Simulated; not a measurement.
# How LiBr expands on heating

LiBr in the cubic space group Fm3̄m, a = 5.379 Å. Computed with PBE+D3(BJ) phonons from Quantum ESPRESSO in the quasi-harmonic approximation.

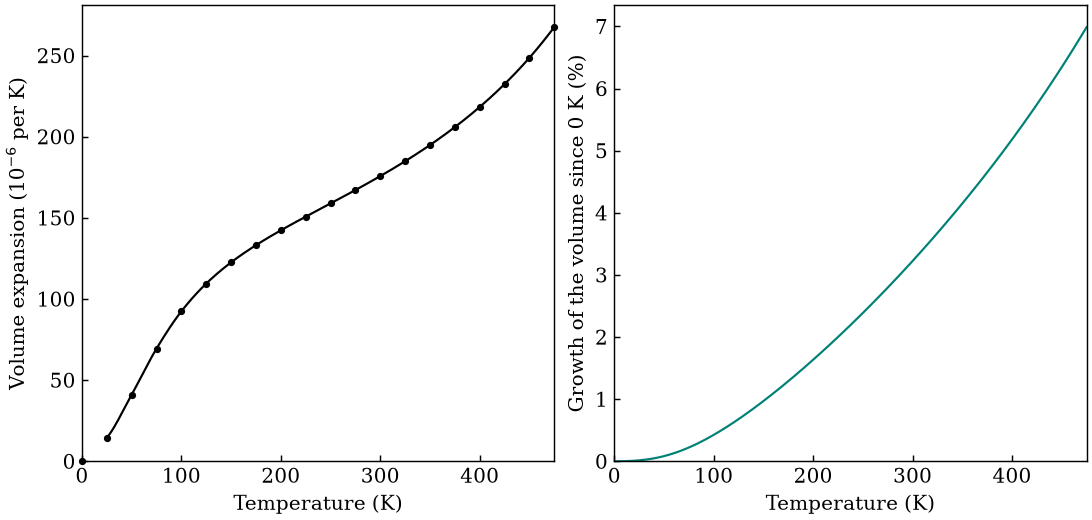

At 300 K the volume grows by 175.7 × 10⁻⁶ per kelvin, which is 58.6 × 10⁻⁶ for a length. From 0 to 475 K the volume grows by 6.99 % in all. The quasi-harmonic approximation behind this lets the phonons depend on the volume and on nothing else, which fails near melting.

Measured cost of this study's runs, whether or not they are used above (PBE+D3(BJ), LiBr, cutoff 45 Ry), on shared hosts:

| program | run | atoms | k-mesh | supercell | hardware | runs | wall time |
| --- | --- | --- | --- | --- | --- | --- | --- |
| Quantum ESPRESSO's pw.x | SCF | 2 | 6×6×6 | – | 4 MPI ranks of Intel Xeon Platinum 8488C (Sapphire Rapids) | 1 | 3.1 s |
| Quantum ESPRESSO's pw.x | cell relaxation | 2 | 8×8×8 | – | 4 MPI ranks of Intel Xeon Platinum 8488C (Sapphire Rapids) | 1 | 16 s |
| Quantum ESPRESSO's pw.x | SCF | 2 | 8×8×8 | – | 4 MPI ranks of Intel Xeon Platinum 8488C (Sapphire Rapids) | 6 | 3.3 to 4.5 s each |
| Quantum ESPRESSO's d3hess.x | Hessian of the dispersion term | 2 | 8×8×8 | – | 1 thread of Intel Xeon Platinum 8488C (Sapphire Rapids) | 6 | 2 to 2.9 s each |
| Quantum ESPRESSO's ph.x | phonons by linear response | 2 | 8×8×8 | – | 4 MPI ranks of Intel Xeon Platinum 8488C (Sapphire Rapids) | 6 | 28 to 39 s each |
| Quantum ESPRESSO's pw.x | SCF | 54 in the unit cell | 2×2×2 | 3×3×3 | 2 MPI ranks of Intel Xeon Platinum 8488C (Sapphire Rapids) | 7 | 20 to 26 min each |

Each time is that of one step. Some steps read the files of earlier runs, which need not all be listed here.

[This study's Quantum ESPRESSO runs used version 7.5.]
